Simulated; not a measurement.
# EuSe (Fm-3m): vibrational entropy S against temperature, fitted and tested on a withheld row

System: EuSe (Fm-3m), 1 Eu and 1 Se in the cell. Cell as run: a = 4.317, b = 4.317, c = 4.317 Å, angles 60.0, 60.0, 60.0°, 2 atoms. From the study “Lattice dynamics of EuSe (Fm-3m)”.

Method: DFT PBEsol+U, scalar-relativistic, plane waves, PAW. Settings shared by all rows: cutoff 420 eV, 8×8×8 k-mesh, 2×2×2 q-mesh, Gaussian occupations, smearing width 0.02 eV, collinear spin, U eff Eu: 6.0 eV, Hubbard terms Eu f U_eff 6 eV, starting moments 7.56 0 μB. The run is spin-polarised, with a total moment of 7.00 μB a cell (absolute 7.14). Without the field, the optical modes at Γ form one degenerate level at 124 cm⁻¹. The ferromagnetic order comes from parallel starting moments and need not be the ground state. The q mesh stands for a supercell only 8.6 Å across, so branches between the solved wavevectors are rough. Spin-orbit coupling is left out, which can matter for the heavy elements here. These are harmonic frequencies at zero temperature: anharmonic shifts, linewidths and thermal expansion are left out.

Harmonic thermodynamic functions per atom, from the density of states. Interpolated from a 2×2×2 q mesh, rough between the solved points.

Results; the value marked ? is withheld:

```csv
temperature (K),vibrational entropy S (J/mol-atom/K)
0,0.00
50,6.59
100,18.27
200,33.77
300,43.53
400,50.57
500,56.08
600,60.60
700,?
800,67.74
900,70.67
1000,73.29
```

Fit the rows given and predict the vibrational entropy S at temperature = 700 K.

**Law.** At high temperature the harmonic entropy is S = 3R [ln(T/θ₀) + 1] + b/T², with kθ₀ the geometric mean of ħω, so S − 3R ln T is a straight line in 1/T² (3R = 24.943 J/(mol K), T in K). Only rows from 300 K up are used. In symbols, S − 3R ln T = c0 + c1 (10⁴/T²), with vibrational entropy S in J/mol-atom/K.

**Fit.** Least squares on 7 rows: the means are 0.0399084 for 10⁴/T² and -98.9327 for S − 3R ln T; the sums about the means are Sxx = 0.00797109 and Sxy = 0.0211399. So c1 = Sxy/Sxx = 2.6521 and c0 = -98.9327 − c1 × 0.0399084 = -99.0385.

```csv
temperature (K),10⁴/T²,S − 3R ln T,computed,fit,computed − fit
300,0.11111,-98.7417,43.53,43.528,0.002
400,0.0625,-98.8775,50.57,50.575,-0.005
500,0.04,-98.9335,56.08,56.081,-0.001
600,0.027778,-98.9612,60.60,60.596,0.004
800,0.015625,-98.9969,67.74,67.740,0.000
900,0.012346,-99.0049,70.67,70.669,0.001
1000,0.01,-99.0129,73.29,73.291,-0.001
```

The intercept is 3R (1 − ln θ₀), so θ₀ = exp(1 − c0/3R) = 144 K, or 100 cm⁻¹.

**Prediction.** At temperature = 700 K, 10⁴/T² = 0.020408, the fit gives S − 3R ln T = -98.9844, so the law predicts 64.422 J/mol-atom/K. The computed value is 64.42 J/mol-atom/K, within one unit of its last digit of the prediction. The row lies between fitted rows, so this is an interpolation.

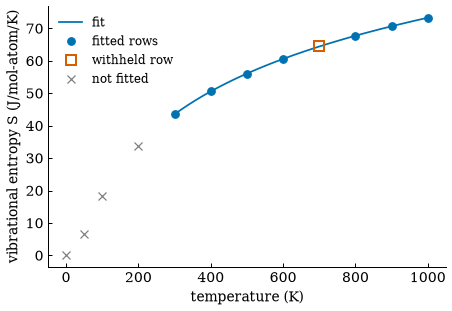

The rows, the fitted law and the withheld row.

Measured cost: 48 s on 8 threads of Arm Neoverse V1, shared host (DFPT phonons, PBEsol+U, spin-polarised, EuSe, 2 atoms, k-mesh 8×8×8, cutoff 420 eV, q-mesh 2×2×2).

[Logs are printed without paths, hosts, clocks, repeated set-up lines and the standing remarks that a program may print on its own settings, such as how far it seeks lower states.]

[Hosts, paths, dates, database ids (printed as entryN), source tags and the programs' standing remarks are cut or masked in the printed files.]
